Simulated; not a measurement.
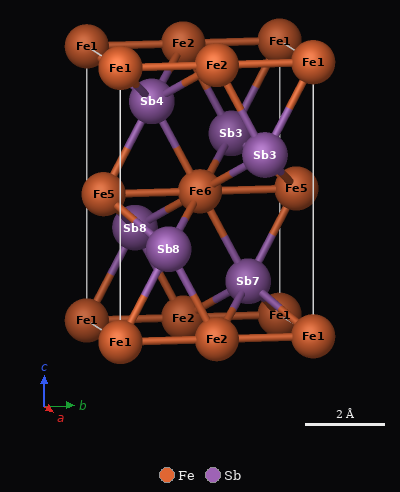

Figure 1. The structure (ball-and-stick view of the cell of the calculation, seen slightly off an axis; atoms are numbered from 1 in the order of the input).

**FeSb: single-point calculation (part 1 of 2)**

FeSb (P6₃/mmc, 8 atoms in the cell), computed with DFT, PBE, plane waves, PAW, spin-polarised.

The structure derives from an entry of the Crystallography Open Database. Figures and captions count atoms from 1; the log counts them from 0 in places.

The input
```yaml
crystal:
  lattice:
    - [-4.0672027591, 0.0, 0.0]
    - [0.0, 0.0, -5.0184301297]
    - [0.0, -7.0446018235, 0.0]
  atoms:
    - { symbol: Fe, position: [0.0, 0.0, 0.0], spin: 2.5 }
    - { symbol: Fe, position: [0.0, -0.5, 0.0], spin: 2.5 }
    - { symbol: Sb, position: [0.0, -0.25, -0.3333333333] }
    - { symbol: Sb, position: [-0.5, -0.75, -0.1666666667] }
    - { symbol: Fe, position: [0.5, 0.0, 0.5], spin: 2.5 }
    - { symbol: Fe, position: [0.5, -0.5, 0.5], spin: 2.5 }
    - { symbol: Sb, position: [0.5, -0.25, 0.1666666667] }
    - { symbol: Sb, position: [0.0, -0.75, 0.3333333333] }
basis:
  ecutwfc: 300
  ecutrho_ratio: 4
kpoints:
  mp_grid: { grid: [4, 4, 2] }
hamiltonian:
  xc: pbe
scf:
  occupations: { method: gaussian, width: 0.05 }
  lower_state_search: "off"
output:
  forces: true
  stress: true
  eigenvalues: true
  populations: true
magnetization:
  spin_polarized: true
```

Launched with:
```bash
dft run input.yaml --threads 1 --pin off --max-ram 2560MiB --backend cpu --events-out ev --progress --plain --runs-dir out
```

What the program printed
```
Warning: basis.ecutwfc = 300 eV is below the records' recommended 420 eV, and the density's cutoff is lower with it unless basis.ecutrho_ratio is high enough to keep the records' density cutoff: compare with a run at a higher cutoff
Warning: basis.ecutrho_ratio = 4 (ecutrho = 1200 eV) is below the records' recommended 1680 eV
Engine: dft, aarch64-unknown-linux-gnu
Pseudopotentials: kind: paw
Pseudopotential: Fe, paw, valence charge 16, recommended cutoff 420 eV (normal), Fe.paw
Pseudopotential: Sb, paw, valence charge 15, recommended cutoff 420 eV (normal), Sb.paw
Functional definition: PBE
  parameter kappa = 0.804
  parameter beta = 0.06672455060314922
  exchange = pbe_x(kappa = kappa, mu = beta*pi^2/3)
  correlation = pbe_c(beta = beta)
Crystal: 8 atoms, lattice volume = 143.787 Å³
Basis set: ecut = 300 eV, 1719 PW (Γ), exchange–correlation on 48×60×80 points (8 copies of the dense FFT grid, shifted against one another)
Bands: 81, of which v1, the nominal top of the filled ones, is band 62 counted from 1 (61 counted from 0)
Symmetry: 16 space group operations
Space group: P63/mmc (ITA 194), of the structure as read, at distance tolerance 5.2e-5 Å
Magnetic group: BNS 194.263 (UNI 1493), of the structure as read, at distance tolerance 5.2e-5 Å
k-points: 18 of 32
Non-local potential: Fe, projectors of the file, l = 0: 3, l = 1: 2, l = 2: 3, l = 3: 1
Non-local potential: Sb, projectors of the file, l = 0: 2, l = 1: 2, l = 2: 2, l = 3: 2
PAW form: soft (Blöchl's): semilocal exchange-correlation on the pseudo side does not see the compensation charge
PAW one-centre angular grid: Fe, 590 points (default); XC on 64 Gauss nodes
PAW one-centre angular grid: Sb, 590 points (default); XC on 64 Gauss nodes
Initial density: superposition of atomic densities (chi_scale 0.1, normalization cell)
Starting moments: Σ|m| = 10 μB on 4 of 8 sites
Initial wavefunctions: pseudopotential atomic-orbital guess
Functional: x = pbe(κ = 0.804, μ = 0.2195149727645171), c = pbe(β = 0.06672455060314922)
SCF iter   1: F=—  HF=-43861.635938 eV  |F-HF|=—  |Δ(HF+E_count)|=         —  Δρ=1.11e-1 (↑2.90e-2 ↓1.11e-1)  dr2=3.47e1  dr2_m=3.24e0  M=5.668 μB ∫|m|=6.747 μB  β_m=0.30  ethr=3.10e-3  ⟨swp⟩=5.4  Hψ=10377  notcnv=0  defer=57
preconditioner: auto → Kerker (q_TF=auto, 2.662 Å⁻¹)  [metal: Δε(μ)=0.018 eV  Ē_g=18.148 eV  σ=0.050 eV  W_gap=0.20  n_scr=42 (ndim 8)  ℏωp=29.7 eV  f_vac=0.000  D(μ)=8.52/eV (n_scr^D=82)]
spin=Collinear: Kerker preconditioning applied to the charge; magnetization (m = ρ↑ − ρ↓) channel mixes plain (no charge-response kernel on spin).
SCF iter   2: F=—  HF=-43858.804162 eV  |F-HF|=—  |Δ(HF+E_count)|=    2.83e0  Δρ=4.40e-2 (↑4.40e-2 ↓2.10e-2)  dr2=3.07e0  dr2_m=5.84e-1  M=6.866 μB ∫|m|=7.846 μB  β_m=0.30  ethr=3.10e-3  ⟨swp⟩=3.1  Hψ=5330  notcnv=0  defer=364
preconditioner: auto → Resta (q_TF=auto, 2.662 Å⁻¹)  ε∞=3.6  [insulator: Δε(μ)=0.086 eV  Ē_g=18.430 eV  σ=0.050 eV  W_gap=0.71  n_scr=42 (ndim 8)  ℏωp=29.7 eV  f_vac=0.000  D(μ)=5.95/eV (n_scr^D=52)  ε∞_Penn≈3.6]
spin=Collinear: Resta preconditioning applied to the charge; magnetization (m = ρ↑ − ρ↓) channel mixes plain (no charge-response kernel on spin).
SCF iter   3: F=—  HF=-43858.134315 eV  |F-HF|=—  |Δ(HF+E_count)|=   6.70e-1  Δρ=2.23e-2 (↑2.23e-2 ↓2.07e-2)  dr2=1.91e0  dr2_m=3.60e-1  M=6.643 μB ∫|m|=7.702 μB  β_m=0.30  ethr=2.48e-3  ⟨swp⟩=2.2  Hψ=4143  notcnv=0  defer=357
SCF iter   4: F=—  HF=-43857.622438 eV  |F-HF|=—  |Δ(HF+E_count)|=   5.12e-1  Δρ=6.79e-3 (↑6.79e-3 ↓6.75e-3)  dr2=6.17e-2  dr2_m=4.84e-2  M=7.025 μB ∫|m|=8.099 μB  β_m=1.00  ethr=1.54e-3  ⟨swp⟩=2.2  Hψ=4303  notcnv=0  defer=358
SCF iter   5: F=—  HF=-43857.679762 eV  |F-HF|=—  |Δ(HF+E_count)|=   5.73e-2  Δρ=3.05e-3 (↑2.31e-3 ↓3.05e-3)  dr2=3.95e-2  dr2_m=8.83e-4  M=6.992 μB ∫|m|=8.192 μB  β_m=1.00  ethr=4.97e-5  ⟨swp⟩=2.5  Hψ=5864  notcnv=0  defer=351
SCF iter   6: F=—  HF=-43857.684408 eV  |F-HF|=—  |Δ(HF+E_count)|=   4.65e-3  Δρ=1.35e-3 (↑6.86e-4 ↓1.35e-3)  dr2=2.74e-3  dr2_m=4.48e-4  M=6.959 μB ∫|m|=8.173 μB  β_m=0.30  ethr=3.19e-5  ⟨swp⟩=2.0  Hψ=4550  notcnv=0  defer=351
SCF iter   7: F=—  HF=-43857.687955 eV  |F-HF|=—  |Δ(HF+E_count)|=   3.55e-3  Δρ=9.01e-4 (↑6.00e-4 ↓9.01e-4)  dr2=3.46e-4  dr2_m=6.31e-4  M=6.951 μB ∫|m|=8.160 μB  β_m=0.30  ethr=2.21e-6  ⟨swp⟩=2.0  Hψ=4163  notcnv=0  defer=351
SCF iter   8: F=—  HF=-43857.690726 eV  |F-HF|=—  |Δ(HF+E_count)|=   2.77e-3  Δρ=1.16e-3 (↑6.47e-4 ↓1.16e-3)  dr2=4.89e-4  dr2_m=1.03e-3  M=6.933 μB ∫|m|=8.137 μB  β_m=0.30  ethr=2.79e-7  ⟨swp⟩=2.0  Hψ=4523  notcnv=0  defer=351
SCF iter   9: F=—  HF=-43857.692287 eV  |F-HF|=—  |Δ(HF+E_count)|=   1.56e-3  Δρ=1.03e-3 (↑1.03e-3 ↓7.05e-4)  dr2=1.69e-4  dr2_m=9.80e-4  M=6.926 μB ∫|m|=8.126 μB  β_m=0.30  ethr=2.79e-7  ⟨swp⟩=2.0  Hψ=4803  notcnv=0  defer=351
SCF iter  10: F=—  HF=-43857.693383 eV  |F-HF|=—  |Δ(HF+E_count)|=   1.10e-3  Δρ=9.49e-4 (↑9.45e-4 ↓9.49e-4)  dr2=2.12e-5  dr2_m=1.17e-3  M=6.910 μB ∫|m|=8.107 μB  β_m=0.30  ethr=1.36e-7  ⟨swp⟩=2.5  Hψ=4280  notcnv=0  defer=351
SCF iter  11: F=—  HF=-43857.694103 eV  |F-HF|=—  |Δ(HF+E_count)|=   7.20e-4  Δρ=9.98e-4 (↑9.45e-4 ↓9.98e-4)  dr2=3.99e-5  dr2_m=1.21e-3  M=6.896 μB ∫|m|=8.091 μB  β_m=0.30  ethr=1.71e-8  ⟨swp⟩=2.0  Hψ=4700  notcnv=0  defer=351
SCF iter  12: F=—  HF=-43857.694659 eV  |F-HF|=—  |Δ(HF+E_count)|=   5.55e-4  Δρ=1.15e-3 (↑8.87e-4 ↓1.15e-3)  dr2=1.42e-4  dr2_m=1.30e-3  M=6.879 μB ∫|m|=8.072 μB  β_m=0.30  ethr=1.71e-8  ⟨swp⟩=2.0  Hψ=4750  notcnv=0  defer=351
SCF iter  13: F=—  HF=-43857.695063 eV  |F-HF|=—  |Δ(HF+E_count)|=   4.04e-4  Δρ=1.18e-3 (↑8.82e-4 ↓1.18e-3)  dr2=2.04e-4  dr2_m=1.31e-3  M=6.863 μB ∫|m|=8.055 μB  β_m=0.30  ethr=1.71e-8  ⟨swp⟩=2.0  Hψ=4571  notcnv=0  defer=351
SCF iter  14: F=—  HF=-43857.695435 eV  |F-HF|=—  |Δ(HF+E_count)|=   3.72e-4  Δρ=1.31e-3 (↑8.47e-4 ↓1.31e-3)  dr2=4.66e-4  dr2_m=1.38e-3  M=6.844 μB ∫|m|=8.036 μB  β_m=0.30  ethr=1.71e-8  ⟨swp⟩=2.0  Hψ=3974  notcnv=0  defer=351
SCF iter  15: F=—  HF=-43857.695743 eV  |F-HF|=—  |Δ(HF+E_count)|=   3.08e-4  Δρ=1.40e-3 (↑8.36e-4 ↓1.40e-3)  dr2=7.08e-4  dr2_m=1.43e-3  M=6.824 μB ∫|m|=8.017 μB  β_m=0.30  ethr=1.71e-8  ⟨swp⟩=2.0  Hψ=3922  notcnv=0  defer=351
SCF iter  16: F=—  HF=-43857.695967 eV  |F-HF|=—  |Δ(HF+E_count)|=   2.25e-4  Δρ=1.37e-3 (↑8.62e-4 ↓1.37e-3)  dr2=6.55e-4  dr2_m=1.39e-3  M=6.807 μB ∫|m|=7.999 μB  β_m=0.30  ethr=1.71e-8  ⟨swp⟩=2.1  Hψ=3513  notcnv=0  defer=351
SCF iter  17: F=—  HF=-43857.696239 eV  |F-HF|=—  |Δ(HF+E_count)|=   2.71e-4  Δρ=1.49e-3 (↑8.86e-4 ↓1.49e-3)  dr2=1.04e-3  dr2_m=1.54e-3  M=6.784 μB ∫|m|=7.978 μB  β_m=0.30  ethr=1.71e-8  ⟨swp⟩=2.0  Hψ=3375  notcnv=0  defer=351
SCF iter  18: F=—  HF=-43857.696452 eV  |F-HF|=—  |Δ(HF+E_count)|=   2.14e-4  Δρ=1.53e-3 (↑9.20e-4 ↓1.53e-3)  dr2=1.16e-3  dr2_m=1.60e-3  M=6.762 μB ∫|m|=7.958 μB  β_m=0.30  ethr=1.71e-8  ⟨swp⟩=2.0  Hψ=3425  notcnv=0  defer=351
SCF iter  19: F=—  HF=-43857.696778 eV  |F-HF|=—  |Δ(HF+E_count)|=   3.26e-4  Δρ=1.74e-3 (↑9.68e-4 ↓1.74e-3)  dr2=1.98e-3  dr2_m=1.90e-3  M=6.734 μB ∫|m|=7.933 μB  β_m=0.30  ethr=1.71e-8  ⟨swp⟩=2.1  Hψ=3686  notcnv=0  defer=351
SCF iter  20: F=—  HF=-43857.697109 eV  |F-HF|=—  |Δ(HF+E_count)|=   3.30e-4  Δρ=1.93e-3 (↑1.05e-3 ↓1.93e-3)  dr2=2.78e-3  dr2_m=2.22e-3  M=6.704 μB ∫|m|=7.906 μB  β_m=0.30  ethr=1.71e-8  ⟨swp⟩=2.0  Hψ=3384  notcnv=0  defer=351
SCF iter  21: F=—  HF=-43857.697268 eV  |F-HF|=—  |Δ(HF+E_count)|=   1.60e-4  Δρ=1.91e-3 (↑1.07e-3 ↓1.91e-3)  dr2=2.57e-3  dr2_m=2.34e-3  M=6.677 μB ∫|m|=7.881 μB  β_m=0.30  ethr=1.71e-8  ⟨swp⟩=2.5  Hψ=4736  notcnv=0  defer=351
SCF iter  22: F=—  HF=-43857.697353 eV  |F-HF|=—  |Δ(HF+E_count)|=   8.44e-5  Δρ=1.79e-3 (↑1.11e-3 ↓1.79e-3)  dr2=1.78e-3  dr2_m=2.31e-3  M=6.651 μB ∫|m|=7.859 μB  β_m=0.30  ethr=1.71e-8  ⟨swp⟩=2.1  Hψ=4610  notcnv=0  defer=351
SCF iter  23: F=—  HF=-43857.697371 eV  |F-HF|=—  |Δ(HF+E_count)|=   1.87e-5  Δρ=1.47e-3 (↑1.08e-3 ↓1.47e-3)  dr2=5.41e-4  dr2_m=2.00e-3  M=6.632 μB ∫|m|=7.842 μB  β_m=0.30  ethr=1.71e-8  ⟨swp⟩=2.5  Hψ=4942  notcnv=0  defer=351
SCF iter  24: F=—  HF=-43857.697554 eV  |F-HF|=—  |Δ(HF+E_count)|=   1.83e-4  Δρ=1.14e-3 (↑1.14e-3 ↓9.26e-4)  dr2=2.14e-4  dr2_m=1.37e-3  M=6.624 μB ∫|m|=7.834 μB  β_m=0.30  ethr=1.71e-8  ⟨swp⟩=3.0  Hψ=5293  notcnv=0  defer=351
SCF iter  25: F=—  HF=-43857.697714 eV  |F-HF|=—  |Δ(HF+E_count)|=   1.59e-4  Δρ=1.20e-3 (↑1.20e-3 ↓1.18e-3)  dr2=3.93e-6  dr2_m=1.87e-3  M=6.592 μB ∫|m|=7.807 μB  β_m=0.30  ethr=1.71e-8  ⟨swp⟩=2.5  Hψ=4932  notcnv=0  defer=351
SCF iter  26: F=—  HF=-43857.697960 eV  |F-HF|=—  |Δ(HF+E_count)|=   2.47e-4  Δρ=1.38e-3 (↑1.29e-3 ↓1.38e-3)  dr2=3.47e-5  dr2_m=2.35e-3  M=6.559 μB ∫|m|=7.779 μB  β_m=0.30  ethr=3.17e-9  ⟨swp⟩=2.1  Hψ=4834  notcnv=0  defer=351
SCF iter  27: F=—  HF=-43857.698241 eV  |F-HF|=—  |Δ(HF+E_count)|=   2.81e-4  Δρ=1.44e-3 (↑1.39e-3 ↓1.44e-3)  dr2=1.16e-5  dr2_m=2.64e-3  M=6.528 μB ∫|m|=7.752 μB  β_m=0.30  ethr=3.17e-9  ⟨swp⟩=2.5  Hψ=4959  notcnv=0  defer=351
SCF iter  28: F=—  HF=-43857.698564 eV  |F-HF|=—  |Δ(HF+E_count)|=   3.23e-4  Δρ=1.57e-3 (↑1.50e-3 ↓1.57e-3)  dr2=1.92e-5  dr2_m=3.11e-3  M=6.492 μB ∫|m|=7.722 μB  β_m=0.30  ethr=3.17e-9  ⟨swp⟩=2.2  Hψ=4852  notcnv=0  defer=351
SCF iter  29: F=—  HF=-43857.698965 eV  |F-HF|=—  |Δ(HF+E_count)|=   4.01e-4  Δρ=1.87e-3 (↑1.63e-3 ↓1.87e-3)  dr2=1.91e-4  dr2_m=4.03e-3  M=6.448 μB ∫|m|=7.685 μB  β_m=0.30  ethr=3.17e-9  ⟨swp⟩=2.1  Hψ=4840  notcnv=0  defer=351
SCF iter  30: F=—  HF=-43857.699449 eV  |F-HF|=—  |Δ(HF+E_count)|=   4.83e-4  Δρ=2.11e-3 (↑1.78e-3 ↓2.11e-3)  dr2=3.46e-4  dr2_m=4.96e-3  M=6.401 μB ∫|m|=7.646 μB  β_m=0.30  ethr=3.17e-9  ⟨swp⟩=2.2  Hψ=4861  notcnv=0  defer=351
Mixer restart at iter 30: flushing history
spin-set hold was let go at iteration 30 (at or past its limit, not by a criterion on the site moments or on the charge that they waited for): the magnetisation degrees of freedom join the quasi-Newton model from the next iteration; the mixer history was flushed
SCF iter  31: F=—  HF=-43857.699982 eV  |F-HF|=—  |Δ(HF+E_count)|=   5.33e-4  Δρ=2.11e-3 (↑2.11e-3 ↓1.99e-3)  dr2=9.34e-5  dr2_m=5.48e-3  M=6.358 μB ∫|m|=7.609 μB  β_m=0.65  ethr=3.17e-9  ⟨swp⟩=2.6  Hψ=5360  notcnv=0  defer=351
SCF iter  32: F=—  HF=-43857.701294 eV  |F-HF|=—  |Δ(HF+E_count)|=   1.31e-3  Δρ=2.60e-3 (↑2.30e-3 ↓2.60e-3)  dr2=3.75e-4  dr2_m=7.85e-3  M=6.252 μB ∫|m|=7.521 μB  β_m=0.15  ethr=3.17e-9  ⟨swp⟩=3.0  Hψ=5645  notcnv=0  defer=351
SCF iter  33: F=—  HF=-43857.700079 eV  |F-HF|=—  |Δ(HF+E_count)|=   1.21e-3  Δρ=2.20e-3 (↑2.20e-3 ↓1.86e-3)  dr2=1.63e-4  dr2_m=5.38e-3  M=6.355 μB ∫|m|=7.606 μB  β_m=0.28  ethr=3.17e-9  ⟨swp⟩=3.0  Hψ=5365  notcnv=0  defer=351
SCF iter  34: F=—  HF=-43857.698339 eV  |F-HF|=—  |Δ(HF+E_count)|=   1.74e-3  Δρ=1.59e-3 (↑1.59e-3 ↓1.34e-3)  dr2=1.22e-4  dr2_m=2.76e-3  M=6.528 μB ∫|m|=7.752 μB  β_m=0.96  ethr=3.17e-9  ⟨swp⟩=3.3  Hψ=5764  notcnv=0  defer=351
SCF iter  35: F=—  HF=-43857.695444 eV  |F-HF|=—  |Δ(HF+E_count)|=   2.90e-3  Δρ=1.42e-3 (↑1.17e-3 ↓1.42e-3)  dr2=1.95e-4  dr2_m=2.15e-3  M=6.868 μB ∫|m|=8.054 μB  β_m=0.64  ethr=3.17e-9  ⟨swp⟩=3.7  Hψ=7498  notcnv=0  defer=351
SCF iter  36: F=—  HF=-43857.694549 eV  |F-HF|=—  |Δ(HF+E_count)|=   8.95e-4  Δρ=1.82e-3 (↑1.52e-3 ↓1.82e-3)  dr2=2.87e-4  dr2_m=3.59e-3  M=6.922 μB ∫|m|=8.110 μB  β_m=0.66  ethr=3.17e-9  ⟨swp⟩=3.1  Hψ=5727  notcnv=0  defer=351
SCF iter  37: F=—  HF=-43857.696395 eV  |F-HF|=—  |Δ(HF+E_count)|=   1.85e-3  Δρ=1.18e-3 (↑9.70e-4 ↓1.18e-3)  dr2=1.26e-4  dr2_m=1.49e-3  M=6.770 μB ∫|m|=7.960 μB  β_m=0.83  ethr=3.17e-9  ⟨swp⟩=3.5  Hψ=5940  notcnv=0  defer=351
SCF iter  38: F=—  HF=-43857.698096 eV  |F-HF|=—  |Δ(HF+E_count)|=   1.70e-3  Δρ=1.60e-3 (↑1.36e-3 ↓1.60e-3)  dr2=2.18e-4  dr2_m=2.84e-3  M=6.547 μB ∫|m|=7.763 μB  β_m=0.87  ethr=3.17e-9  ⟨swp⟩=3.4  Hψ=6052  notcnv=0  defer=351
SCF iter  39: F=—  HF=-43857.699755 eV  |F-HF|=—  |Δ(HF+E_count)|=   1.66e-3  Δρ=2.22e-3 (↑1.93e-3 ↓2.22e-3)  dr2=3.84e-4  dr2_m=5.57e-3  M=6.377 μB ∫|m|=7.618 μB  β_m=0.62  ethr=3.17e-9  ⟨swp⟩=3.2  Hψ=5840  notcnv=0  defer=351
SCF iter  40: F=—  HF=-43857.698047 eV  |F-HF|=—  |Δ(HF+E_count)|=   1.71e-3  Δρ=1.57e-3 (↑1.36e-3 ↓1.57e-3)  dr2=1.87e-4  dr2_m=2.78e-3  M=6.553 μB ∫|m|=7.768 μB  β_m=0.48  ethr=3.17e-9  ⟨swp⟩=3.2  Hψ=5789  notcnv=0  defer=351
SCF iter  41: F=—  HF=-43857.696847 eV  |F-HF|=—  |Δ(HF+E_count)|=   1.20e-3  Δρ=1.17e-3 (↑1.02e-3 ↓1.17e-3)  dr2=1.11e-4  dr2_m=1.55e-3  M=6.711 μB ∫|m|=7.906 μB  β_m=0.87  ethr=3.17e-9  ⟨swp⟩=3.2  Hψ=5855  notcnv=0  defer=351
SCF iter  42: F=—  HF=-43857.695506 eV  |F-HF|=—  |Δ(HF+E_count)|=   1.34e-3  Δρ=1.31e-3 (↑1.15e-3 ↓1.31e-3)  dr2=1.29e-4  dr2_m=1.95e-3  M=6.865 μB ∫|m|=8.049 μB  β_m=0.28  ethr=3.17e-9  ⟨swp⟩=3.4  Hψ=5905  notcnv=0  defer=351
SCF iter  43: F=—  HF=-43857.696268 eV  |F-HF|=—  |Δ(HF+E_count)|=   7.61e-4  Δρ=1.13e-3 (↑9.81e-4 ↓1.13e-3)  dr2=1.01e-4  dr2_m=1.44e-3  M=6.787 μB ∫|m|=7.974 μB  β_m=0.97  ethr=3.17e-9  ⟨swp⟩=3.1  Hψ=5724  notcnv=0  defer=351
SCF iter  44: F=—  HF=-43857.697816 eV  |F-HF|=—  |Δ(HF+E_count)|=   1.55e-3  Δρ=1.42e-3 (↑1.31e-3 ↓1.42e-3)  dr2=1.15e-4  dr2_m=2.42e-3  M=6.582 μB ∫|m|=7.793 μB  β_m=0.98  ethr=3.17e-9  ⟨swp⟩=3.5  Hψ=5917  notcnv=0  defer=351
SCF iter  45: F=—  HF=-43857.699744 eV  |F-HF|=—  |Δ(HF+E_count)|=   1.93e-3  Δρ=2.24e-3 (↑1.93e-3 ↓2.24e-3)  dr2=4.28e-4  dr2_m=5.60e-3  M=6.379 μB ∫|m|=7.620 μB  β_m=0.41  ethr=3.17e-9  ⟨swp⟩=3.4  Hψ=5860  notcnv=0  defer=351  recentre
SCF iter  46: F=—  HF=-43857.696680 eV  |F-HF|=—  |Δ(HF+E_count)|=   3.06e-3  Δρ=1.16e-3 (↑9.95e-4 ↓1.16e-3)  dr2=1.12e-4  dr2_m=1.50e-3  M=6.733 μB ∫|m|=7.926 μB  β_m=0.39  ethr=3.17e-9  ⟨swp⟩=3.6  Hψ=7281  notcnv=0  defer=351
SCF iter  47: F=—  HF=-43857.698455 eV  |F-HF|=—  |Δ(HF+E_count)|=   1.77e-3  Δρ=1.74e-3 (↑1.52e-3 ↓1.74e-3)  dr2=2.44e-4  dr2_m=3.44e-3  M=6.508 μB ∫|m|=7.729 μB  β_m=0.36  ethr=3.17e-9  ⟨swp⟩=3.4  Hψ=6054  notcnv=0  defer=351  recentre
SCF iter  48: F=—  HF=-43857.698213 eV  |F-HF|=—  |Δ(HF+E_count)|=   2.42e-4  Δρ=1.64e-3 (↑1.43e-3 ↓1.64e-3)  dr2=2.14e-4  dr2_m=3.04e-3  M=6.534 μB ∫|m|=7.752 μB  β_m=0.96  ethr=3.17e-9  ⟨swp⟩=2.1  Hψ=4748  notcnv=0  defer=351
SCF iter  49: F=—  HF=-43857.695843 eV  |F-HF|=—  |Δ(HF+E_count)|=   2.37e-3  Δρ=1.23e-3 (↑1.05e-3 ↓1.23e-3)  dr2=1.43e-4  dr2_m=1.66e-3  M=6.834 μB ∫|m|=8.018 μB  β_m=0.98  ethr=3.17e-9  ⟨swp⟩=3.7  Hψ=7268  notcnv=0  defer=351
SCF iter  50: F=—  HF=-43857.691803 eV  |F-HF|=—  |Δ(HF+E_count)|=   4.04e-3  Δρ=3.09e-3 (↑2.68e-3 ↓3.09e-3)  dr2=7.46e-4  dr2_m=1.08e-2  M=6.991 μB ∫|m|=8.198 μB  β_m=0.72  ethr=3.17e-9  ⟨swp⟩=3.6  Hψ=7412  notcnv=0  defer=351  recentre
```

Run time: the run behind this (8 atoms in its input) took 4 min of wall time on one thread of Arm Neoverse V2, with a peak memory of 1 GiB. The host was shared with other jobs. The program was a development build.
